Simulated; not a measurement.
# TiO2 (Pbcn): V_Ti, q = −1, part 2 of 3

Wanted: the geometry of V_Ti at charge −1 in TiO2 (Pbcn), and the states that it brings. We take a cell of 96 host atoms with 1 Ti taken out.

Plane-wave PAW DFT, r2SCAN; relaxation and single points of a defect supercell at fixed charge in a uniform background.

So far. Step 2 (Geometry, r2SCAN): After 80 cycles the residual stands at 4.8, against 0.77 at cycle 41 and a least value of 1.6e-4. The cap of 80 cycles in the input ended the loop.

## (3) Geometry

Level of this step: plane-wave PAW DFT, r2SCAN; relaxation of all atoms of a defect supercell at fixed charge in a uniform background; PAW set soft_1.

Each atom starts 0.05 Å or so off its site in a random direction: a symmetric start keeps its symmetry, and would miss off-centre moves and Jahn–Teller distortions. Forces are taken at one point at (¼, ¼, ¼). The cell holds 1 electron more than the neutral one, with a uniform background that keeps it neutral on the whole. The electron count is odd, so at least one spin is unpaired; this run locks the moment at 1 μB.

The mend: a small smearing, so that levels that cross can share an electron.

qm1_M1.relax_smeared/input.yaml

```yaml
crystal:
  lattice:
    - [9.09218302, 0.0, 0.0]
    - [0.0, 11.02768453, 0.0]
    - [0.0, 0.0, 9.78927108]
  atoms:
    - { symbol: Ti, position: [0.25, 0.33790859, 0.375] }
    - { symbol: Ti, position: [0.0, 0.41209141, 0.125] }
[... 2 atom lines left out ...]
    - { symbol: O, position: [0.36443559, 0.30908112, 0.04041709] }
    - { symbol: O, position: [0.11443559, 0.44091888, 0.45958291] }
    - { symbol: O, position: [0.38556441, 0.44091888, 0.29041709] }
[... 1 atom line left out ...]
    - { symbol: O, position: [0.36443559, 0.19091888, 0.29041709] }
[... 2 atom lines left out ...]
    - { symbol: O, position: [0.13556441, 0.19091888, 0.45958291] }
    - { symbol: Ti, position: [0.25, 0.33790859, 0.875] }
    - { symbol: Ti, position: [0.0, 0.41209141, 0.625] }
    - { symbol: Ti, position: [0.25, 0.16209141, 0.625] }
[... 1 atom line left out ...]
    - { symbol: O, position: [0.36443559, 0.30908112, 0.54041709] }
[... 1 atom line left out ...]
    - { symbol: O, position: [0.38556441, 0.44091888, 0.79041709] }
    - { symbol: O, position: [0.13556441, 0.30908112, 0.70958291] }
    - { symbol: O, position: [0.36443559, 0.19091888, 0.79041709] }
[... 1 atom line left out ...]
    - { symbol: O, position: [0.38556441, 0.05908112, 0.54041709] }
[... 9 atom lines left out ...]
    - { symbol: O, position: [0.36443559, 0.69091888, 0.29041709] }
[... 1 atom line left out ...]
    - { symbol: O, position: [0.38556441, 0.55908112, 0.04041709] }
[... 3 atom lines left out ...]
    - { symbol: Ti, position: [0.25, 0.66209141, 0.625] }
[... 1 atom line left out ...]
    - { symbol: O, position: [0.36443559, 0.80908112, 0.54041709] }
[... 3 atom lines left out ...]
    - { symbol: O, position: [0.36443559, 0.69091888, 0.79041709] }
    - { symbol: O, position: [0.11443559, 0.55908112, 0.70958291] }
    - { symbol: O, position: [0.38556441, 0.55908112, 0.54041709] }
[... 1 atom line left out ...]
    - { symbol: Ti, position: [0.75, 0.33790859, 0.375] }
[... 2 atom lines left out ...]
    - { symbol: Ti, position: [0.5, 0.08790859, 0.375] }
[... 1 atom line left out ...]
    - { symbol: O, position: [0.61443559, 0.44091888, 0.45958291] }
[... 1 atom line left out ...]
    - { symbol: O, position: [0.63556441, 0.30908112, 0.20958291] }
[... 3 atom lines left out ...]
    - { symbol: O, position: [0.63556441, 0.19091888, 0.45958291] }
    - { symbol: Ti, position: [0.75, 0.33790859, 0.875] }
    - { symbol: Ti, position: [0.75, 0.16209141, 0.625] }
    - { symbol: Ti, position: [0.5, 0.08790859, 0.875] }
    - { symbol: O, position: [0.86443559, 0.30908112, 0.54041709] }
    - { symbol: O, position: [0.61443559, 0.44091888, 0.95958291] }
    - { symbol: O, position: [0.88556441, 0.44091888, 0.79041709] }
    - { symbol: O, position: [0.63556441, 0.30908112, 0.70958291] }
    - { symbol: O, position: [0.86443559, 0.19091888, 0.79041709] }
    - { symbol: O, position: [0.61443559, 0.05908112, 0.70958291] }
[... 1 atom line left out ...]
    - { symbol: O, position: [0.63556441, 0.19091888, 0.95958291] }
[... 3 atom lines left out ...]
    - { symbol: Ti, position: [0.5, 0.58790859, 0.375] }
[... 5 atom lines left out ...]
    - { symbol: O, position: [0.61443559, 0.55908112, 0.20958291] }
[... 1 atom line left out ...]
    - { symbol: O, position: [0.63556441, 0.69091888, 0.45958291] }
[... 2 atom lines left out ...]
    - { symbol: Ti, position: [0.75, 0.66209141, 0.625] }
    - { symbol: Ti, position: [0.5, 0.58790859, 0.875] }
[... 3 atom lines left out ...]
    - { symbol: O, position: [0.63556441, 0.80908112, 0.70958291] }
[... 1 atom line left out ...]
    - { symbol: O, position: [0.61443559, 0.55908112, 0.70958291] }
    - { symbol: O, position: [0.88556441, 0.55908112, 0.54041709] }
    - { symbol: O, position: [0.63556441, 0.69091888, 0.95958291] }
  host:
    repeats: [2, 2, 2]
    atoms:
      - { symbol: Ti, position: [0.5, 0.67581718, 0.75] }
      - { symbol: Ti, position: [0.0, 0.82418282, 0.25] }
      # ... 10 more atoms of the perfect host
total_charge: -1
basis:
  ecutwfc: 500
  xc_grid: 2
hamiltonian:
  xc: r2scan
  pseudopotentials: { kind: paw, paw: { folder: soft_1 } }
kpoints:
  mp_grid: { grid: [1, 1, 1], shift: [0.25, 0.25, 0.25] }
magnetization:
  spin_polarized: true
  initial_magnetization: 1
  spin_locking: { lock_magnetization: hard }
scf:
  occupations: { method: fermi_dirac, width: 0.01 }
  max_iter: 80
output:
  forces: true
  charged_corrections:
    epsilon: [8.12, 6.56, 7.66]
    static_epsilon: [96.87, 32.6, 88.34]
    defect_position: [0.5, 0.412091, 0.625]
relax:
  f_tol: 0.02
  max_steps: 80
  random_displacement: { amplitude: 0.05, seed: 2906 }
checkpoint:
  write: "../qm1_M1.relax_smeared.run"
  compress: false
  write_wavefunctions: true
  write_every: 100000
```

Started as:

```sh
$ dft run input.yaml --threads 32 --pin off --max-ram 56524MiB --backend cuda --events-out ev --progress --plain --runs-dir out --max-vram 78GiB
```

Numbers of over 12 decimals in the logs are rounded to 6 here.

Log:

```text
[...]
Crystal: 95 atoms, lattice volume = 981.528 Å³
Basis set: ecut = 500 eV, 24899 PW (Γ), exchange–correlation on 144×162×144 points (8 copies of the dense FFT grid, shifted against one another)
Bands: 474, of which v1, the nominal top of the filled ones, is band 379 counted from 1 (378 counted from 0)
Symmetry: 1 space group operations
k-points: 1
[...]
Starting moments: Σ|m| = 1 μB on 95 of 95 sites
[...]
SCF iter   1: F=—  HF=-114148.958443 eV  |F-HF|=—  |Δ(HF+E_count)|=         —  Δρ=4.63e-2 (↑4.19e-2 ↓4.63e-2)  dr2=8.99e1  dr2_τ=2.72e0  dr2_m=2.34e-1  M=1.000 μB ∫|m|=1.063 μB  β_m=1.20  ethr=3.10e-3  ⟨swp⟩=4.0  Hψ=2920  notcnv=0  defer=112
[...]
SCF iter   2: F=—  HF=-114146.440001 eV  |F-HF|=—  |Δ(HF+E_count)|=    2.52e0  Δρ=3.10e-2 (↑2.55e-2 ↓3.10e-2)  dr2=3.22e1  dr2_τ=6.20e-1  dr2_m=5.00e-1  M=1.000 μB ∫|m|=1.279 μB  β_m=1.20  ethr=3.10e-3  ⟨swp⟩=2.0  Hψ=1593  notcnv=0  defer=174  κ⁻¹=1.0e0(r=1)
[...]
SCF iter  45: F=-114149.028697 eV  HF=-114149.028697 eV  |F-HF|=6.23e-8  |Δ(HF+E_count)|=   1.12e-7  Δρ=5.11e-6 (↑2.11e-6 ↓5.11e-6)  dr2=3.15e-7  dr2_τ=3.27e-9  dr2_m=3.34e-8  M=1.000 μB ∫|m|=3.221 μB  ethr=6.44e-10  ⟨swp⟩=2.5  Hψ=1708  notcnv=0
SCF 1 converged in 45 iterations: F = -114149.028697 eV  dr2 = 3.15e-7
[...]
relax step   1: F+E_penalty+E_count = -114149.02869722 eV  Δ(F+E_penalty+E_count) = +0.000e0 eV  max|allowed force component| = 3.848e0 eV/Å  Δτ_max = 0.0000 Å  (45 SCF iters, dr2 threshold 1.00e-5 eV, accepted)
[... the SCF cycles and remarks between the steps are left out from here to the last step ...]
relax step   4: F+E_penalty+E_count = -114152.56293987 eV  Δ(F+E_penalty+E_count) = -2.682e-1 eV  max|allowed force component| = 4.676e-1 eV/Å  Δτ_max = 0.0676 Å  (10 SCF iters, dr2 threshold 1.00e-4 eV, accepted)
relax step   7: F+E_penalty+E_count = -114152.73033251 eV  Δ(F+E_penalty+E_count) = -1.397e-2 eV  max|allowed force component| = 1.292e-1 eV/Å  Δτ_max = 0.0120 Å  (10 SCF iters, dr2 threshold 3.13e-6 eV, accepted)
relax step  10: F+E_penalty+E_count = -114152.74656386 eV  Δ(F+E_penalty+E_count) = -2.244e-3 eV  max|allowed force component| = 3.412e-2 eV/Å  Δτ_max = 0.0284 Å  (12 SCF iters, dr2 threshold 4.72e-7 eV, accepted)
[...]
SCF 12 converged in 9 iterations: F = -114152.748372 eV  dr2 = 3.01e-7
[...]
relax step  13: F+E_penalty+E_count = -114152.74837210 eV  Δ(F+E_penalty+E_count) = -6.054e-8 eV  max|allowed force component| = 1.922e-2 eV/Å  Δτ_max = 0.0000 Å  (3 SCF iters, accepted)
[...]
- { symbol: Ti, position: [-0.002489, 0.914523, 0.624197] }
    - { symbol: Ti, position: [0.250134, 0.663958, 0.624594] }
    - { symbol: Ti, position: [5.759260964195055e-5, 0.588938, 0.874772] }
    - { symbol: O, position: [0.363660, 0.812675, 0.540170] }
    - { symbol: O, position: [0.115117, 0.939678, 0.960172] }
    - { symbol: O, position: [0.385398, 0.940332, 0.790780] }
    - { symbol: O, position: [0.134900, 0.811322, 0.709660] }
    - { symbol: O, position: [0.364020, 0.690191, 0.789806] }
    - { symbol: O, position: [0.115621, 0.558330, 0.709791] }
    - { symbol: O, position: [0.376686, 0.567804, 0.535489] }
    - { symbol: O, position: [0.135977, 0.690539, 0.958965] }
    - { symbol: Ti, position: [0.760862, 0.329966, 0.370339] }
    - { symbol: Ti, position: [0.500563, 0.414687, 0.125687] }
    - { symbol: Ti, position: [0.749986, 0.162660, 0.120940] }
    - { symbol: Ti, position: [0.501934, 0.087115, 0.373367] }
    - { symbol: O, position: [0.864739, 0.307925, 0.040897] }
    - { symbol: O, position: [0.623107, 0.446415, 0.445368] }
    - { symbol: O, position: [0.887952, 0.440164, 0.289848] }
    - { symbol: O, position: [0.636907, 0.309836, 0.206579] }
    - { symbol: O, position: [0.864344, 0.189295, 0.288780] }
    - { symbol: O, position: [0.614803, 0.059656, 0.209155] }
    - { symbol: O, position: [0.885407, 0.058408, 0.040567] }
    - { symbol: O, position: [0.633664, 0.193876, 0.457708] }
    - { symbol: Ti, position: [0.744432, 0.334474, 0.864648] }
    - { symbol: Ti, position: [0.740346, 0.170394, 0.630306] }
    - { symbol: Ti, position: [0.498142, 0.086051, 0.875476] }
    - { symbol: O, position: [0.868054, 0.309449, 0.538060] }
    - { symbol: O, position: [0.606409, 0.439302, 0.953138] }
    - { symbol: O, position: [0.887890, 0.440719, 0.787836] }
    - { symbol: O, position: [0.646603, 0.299884, 0.712782] }
    - { symbol: O, position: [0.869926, 0.189881, 0.791501] }
    - { symbol: O, position: [0.613109, 0.057239, 0.709618] }
    - { symbol: O, position: [0.885814, 0.059056, 0.540979] }
    - { symbol: O, position: [0.634842, 0.189724, 0.959271] }
    - { symbol: Ti, position: [0.749909, 0.836630, 0.374827] }
    - { symbol: Ti, position: [0.499385, 0.911582, 0.124474] }
    - { symbol: Ti, position: [0.745274, 0.661085, 0.125172] }
    - { symbol: Ti, position: [0.492721, 0.585004, 0.384817] }
    - { symbol: O, position: [0.865711, 0.809837, 0.040235] }
    - { symbol: O, position: [0.614212, 0.941091, 0.458785] }
    - { symbol: O, position: [0.884029, 0.939774, 0.290226] }
    - { symbol: O, position: [0.635372, 0.808881, 0.209488] }
    - { symbol: O, position: [0.864433, 0.690920, 0.290296] }
    - { symbol: O, position: [0.613895, 0.559991, 0.204636] }
    - { symbol: O, position: [0.885345, 0.557347, 0.039529] }
    - { symbol: O, position: [0.635977, 0.689361, 0.459453] }
    - { symbol: Ti, position: [0.750617, 0.836089, 0.877508] }
    - { symbol: Ti, position: [0.502219, 0.912486, 0.626373] }
    - { symbol: Ti, position: [0.750606, 0.661668, 0.624215] }
    - { symbol: Ti, position: [0.505928, 0.585932, 0.865258] }
    - { symbol: O, position: [0.864440, 0.810158, 0.539629] }
    - { symbol: O, position: [0.614411, 0.940678, 0.959971] }
    - { symbol: O, position: [0.885489, 0.941214, 0.791415] }
    - { symbol: O, position: [0.636655, 0.810799, 0.709227] }
    - { symbol: O, position: [0.868708, 0.693195, 0.790742] }
    - { symbol: O, position: [0.624910, 0.568582, 0.715893] }
    - { symbol: O, position: [0.886735, 0.556813, 0.538107] }
    - { symbol: O, position: [0.637339, 0.692306, 0.959969] }
```

The job ended after 22 s (1 × NVIDIA GB200 with 32 threads of Arm Neoverse V2, shared host; peak memory 2.8 GiB).

The steps of the relaxation:

| step | energy less that of the first step (eV) | largest force component (eV/Å) |
| --- | --- | --- |
| 1 | 0.0000 | 3.8484 |
| 2 | -2.4165 | 2.0113 |
| 3 | -3.2660 | 0.8674 |
| 4 | -3.5342 | 0.4676 |
| 5 | -3.2739 | 1.5322 |
| 6 | -3.6877 | 0.1617 |
| 7 | -3.7016 | 0.1292 |
| 8 | -3.7113 | 0.0667 |
| 9 | -3.7156 | 0.0421 |
| 10 | -3.7179 | 0.0341 |
| 11 | -3.7191 | 0.0291 |
| 12 | -3.7197 | 0.0192 |
| 13 | -3.7197 | 0.0192 |

Relaxation step 5 was tried and not accepted.

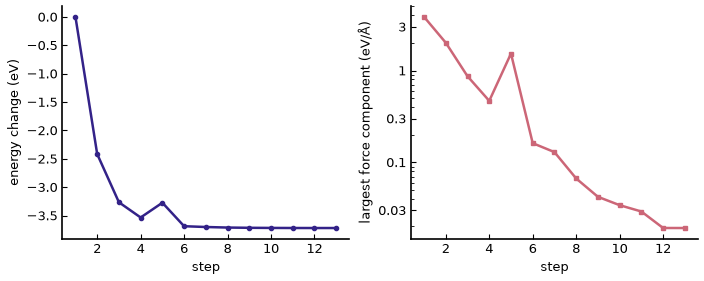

Energy and largest force along the relaxation.

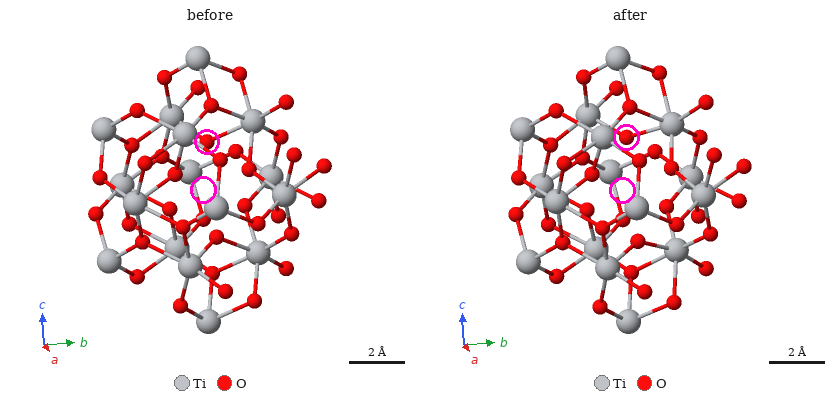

Before and after: the atoms that start within 5 Å of the centre. O19, which moves most, is ringed if it is among them. A ring with no atom in it marks the empty centre.

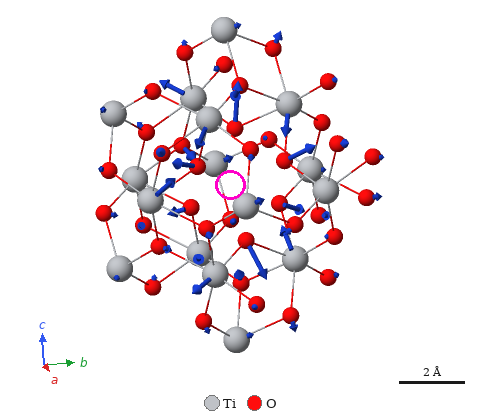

Displacements in the relaxation from the typed sites near the centre, exaggerated, the mean shift taken out; the longest in the cell stands for 0.18 Å. A ring marks the centre wherever it is empty.

The atoms that moved most (Å, from the sites as typed, ahead of the random displacement, the mean shift of all atoms taken out):

| atom | dx | dy | dz | length |
| --- | --- | --- | --- | --- |
| O19 | 0.001 | 0.019 | 0.177 | 0.178 |
| O54 | 0.078 | 0.062 | -0.137 | 0.169 |
| O93 | 0.094 | 0.106 | 0.064 | 0.155 |
| O67 | 0.099 | -0.100 | 0.034 | 0.145 |
| Ti62 | -0.089 | 0.093 | 0.054 | 0.139 |
| Ti49 | 0.098 | -0.087 | -0.043 | 0.137 |
| O47 | -0.082 | 0.097 | -0.046 | 0.135 |
| Ti13 | -0.050 | -0.102 | 0.055 | 0.126 |

The largest force component ends at 0.0192 eV/Å, within the tolerance of 0.02 eV/Å. The energy fell by 3.72 eV, counted from the randomly displaced start.

Neighbours of the ideal centre at the end:

| atom | distance (Å) |
| --- | --- |
| O17 | 1.949 |
| O67 | 2.012 |
| O19 | 2.100 |
| O54 | 2.119 |
| O47 | 2.230 |
| O93 | 2.249 |
| Ti75 | 3.028 |
| Ti87 | 3.035 |

(Continued in part 3 of 3.)

[Logs are printed without paths, hosts, clocks, repeated set-up lines and the standing remarks that a program may print on its own settings, such as how far it seeks lower states.]

[Hosts, paths, dates, database ids (printed as entryN), source tags and the programs' standing remarks are cut or masked in the printed files.]

[A defect's name tells the site on which it was built; relaxed atoms can leave that site.]

[For some hosts the program warned that the k-mesh of the response run may be too coarse for force constants and the static dielectric constant; such warnings are not shown here.]
